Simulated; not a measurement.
# WSe2 (slab): what the fields show

```
CELL_PARAMETERS angstrom
3.28549 0.00000 0.00000
-1.64275 2.84532 0.00000
0.00000 0.00000 24.23865
ATOMIC_POSITIONS crystal
Se 0.33333 0.66667 0.18565
W 0.66667 0.33333 0.25516
Se 0.33333 0.66667 0.32466
Se 0.44444 0.55556 0.51485
W 0.11111 0.88889 0.58436
Se 0.44444 0.55556 0.65386
```

A point of a scan over the structure, not its minimum; PAW files of the earlier set (soft_1).

The calculation used DFT PBE+D3(BJ), scalar-relativistic, plane waves, PAW.

In a PAW calculation such maps are meaningful between the atoms, not at the nuclei.

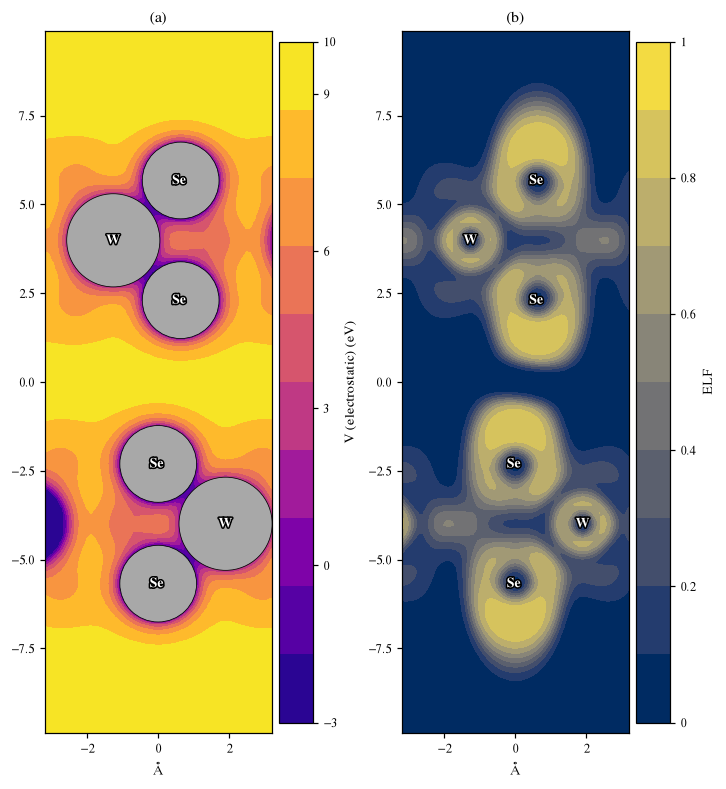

Figure 1. (a) electrostatic potential energy of an electron; (b) electron localisation function on the (110) plane of the calculation cell, a cut from vacuum to vacuum. Grey discs cover the atomic cores in the potential map.

Q: Describe what can be read from this map.

A: Atoms in the plane: Se and W.
W–Se (2.54 Å): the ELF is about 0.55 at the midpoint.
The features right at W lie inside the PAW spheres, where the map follows smoothed inner orbitals and isn't to be read closely.
Outside the cores the potential energy rises away from the atoms and is highest in the vacuum; its zero is arbitrary.

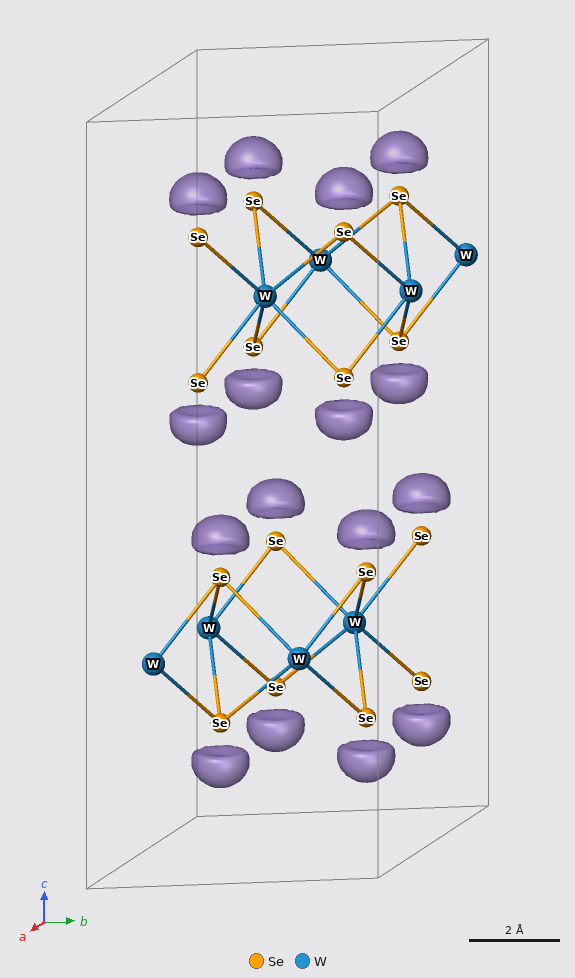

Figure 2. Isosurface of the ELF at 0.85 (purple), seen slightly off an axis. Only the valence region is drawn (cores and ρ < 0.01 e/Å³ removed). Sticks mark near contacts.

Q: Describe the localisation domains.

A: At this value the surface marks out four lobes on Se, pointing away from the bonds (lone pairs), counted in one cell of 6 atoms. Counts are for one cell; the picture repeats the cell along the surface.

Q: Metal or insulator at this level of theory?

A: It is gapped, with a Kohn–Sham gap of 1.6 eV on the k-point mesh (the band edges may lie off the mesh, which would make the gap smaller).

Time and hardware: the PBE+D3(BJ) single point behind this (6 atoms in its input) took 40 s of wall time on 2 threads of Arm Neoverse N1, with a peak memory of 0.59 GiB. The command was `dft run input.yaml --threads 2 --pin off --max-ram 6144MiB --backend cpu --events-out ev --progress --plain --runs-dir out`. The host was shared with other jobs. The program was a development build.
